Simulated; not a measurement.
# Fitting and testing ρ(T) of Te2Pt (P-3m1)

Wanted: a compact model of ρ(T) for Te2Pt (P-3m1) and a check of it.

The resistivities were computed with an electronic-structure code (DFT PBE, scalar-relativistic, plane waves, PAW; PAW set soft_1) from the linearised Boltzmann equation with harmonic phonons, on q 3×3×3, k 15×15×9, scattering 24×24×16; the fit below is done by hand on them.

### Step 1. Computed resistivities

Symmetry: P-3m1, No. 164, trigonal system. The conventional cell has a = 4.092 Å, b = 4.092 Å, c = 5.354 Å, α = 90.00°, β = 90.00°, γ = 120.00°. Around Te on site d lie 3 Pt at 2.73 Å. Pt on site a is surrounded by 6 Te at 2.73 Å.

This is the relaxed cell of the run, from steps not shown here.

The mean resistivity of the three axes from 50 to 800 K, with one row held back; the colder rows stay outside the fit and test it at the end:

| T (K) | ρ (μΩ cm) |
| --- | --- |
| 50 | 2.098 |
| 80 | 5.051 |
| 100 | 7.041 |
| 150 | 11.78 |
| 200 | 16.27 |
| 273 | 22.59 |
| 300 | 24.88 |
| 400 | ? |
| 500 | 41.15 |
| 600 | 48.77 |
| 800 | 62.91 |

No spin–orbit coupling, which matters for Pt.

### Step 2. Model and fit

Bloch and Grüneisen's form is ρ(T) = A (T/Θ)⁵ J₅(Θ/T), with J₅(z) the integral of x⁵/((eˣ − 1)(1 − e⁻ˣ)) from 0 to z. It goes as T⁵ far below Θ and as A T/(4Θ) far above. For a trial Θ the best A is the geometric mean of ρ/[(T/Θ)⁵ J₅] over the rows, and the scatter of that ratio measures the fit:

| Θ (K) | A (μΩ cm) | scatter (%) |
| --- | --- | --- |
| 112 | 34.43 | 12.4 |
| 148 | 47.18 | 7.1 |
| 168 | 54.84 | 4.0 |
| 186 | 62.15 | 2.4 |
| 204 | 69.90 | 4.4 |
| 232 | 82.91 | 10.0 |
| 280 | 108.4 | 20.8 |

The scatter is least at Θ = 186 K, with A = 62.15 μΩ cm (2.4 % r.m.s.).

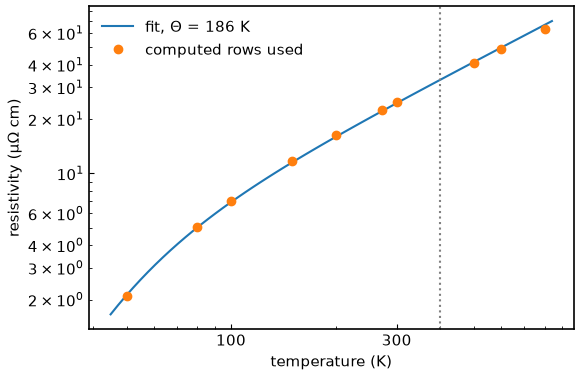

The fit through the rows used; the dotted line marks the temperature held back.

### Step 3. Prediction and check

At T = 400 K, Θ/T = 0.465, J₅ = 0.01155 and (T/Θ)⁵ = 46.00, so the fit gives 33.02 μΩ cm. The computed value is 33.17 μΩ cm: the fit is off by -0.45 %. Outside its range, at 20 K, it gives 0.101 against 0.171 μΩ cm computed, 0.59 times that; at that temperature the run's own test moves by 11 % between meshes in the component that moves most. Among the rows used, the largest miss is +5.9 %, at 800 K.

### Step 4. What the two numbers mean

Θ = 186 K is 1.47 times ħω_log/k_B (127 K) and 0.78 of the highest phonon frequency (239 K). The high-temperature slope of the fit, A/(4Θ), is 0.0835 μΩ cm/K. The same slope from the run's transport coupling and plasma energy, 2π k_B λ_tr/(ħ ε₀ ω_p²) with λ_tr = 0.388, 0.388, 0.372 (xx, yy, zz) and ħω_p = 4.27, 4.27, 4.02 (xx, yy, zz) eV, is 0.0879 μΩ cm/K in the mean of the axes, +5.3 % from it. For comparison, the computed rows rise by 0.0707 μΩ cm/K between the two hottest.

### Step 5. Outcome

| Property | Result |
| --- | --- |
| Θ | 186 K |
| A | 62.15 μΩ cm |
| scatter of the fit | 2.4 % |
| held-back row at 400 K, fit against computed | 33.02 against 33.17 μΩ cm |

What this shows: Two numbers, Θ = 186 K and A = 62.2 μΩ cm, hold the computed ρ(T) from 50 to 800 K within 2.35 % r.m.s. and predict the held-back row within 0.45 %. At 20 K, outside the rows fitted, it gives 0.59 times the computed value. The misses are not random: the largest is +5.9 %, at 800 K. By the run's own test the resistivity at 300 K moves by 9 % between its two finest scattering meshes, in the component that moves most. Spin–orbit coupling is left out. The relaxed volume lies +7.2 % from the database entry, whose temperature is not recorded here; volume shifts the phonons and ρ. The fit describes the calculation: impurities, thermal expansion, changes of phase and anharmonicity are in neither.

Run time: 96 s on 1 × NVIDIA GB200 (shared by up to 2 runs) with 16 threads of Arm Neoverse V2, shared host (DFPT phonons and electron-phonon coupling, PBE, Te2Pt, 3 atoms, k-mesh 15×15×9, cutoff 420 eV, q-mesh 3×3×3, dense mesh 24×24×16).

[Hosts, paths, dates, database ids (printed as entryN), source tags and the programs' standing remarks are cut or masked in the printed files.]
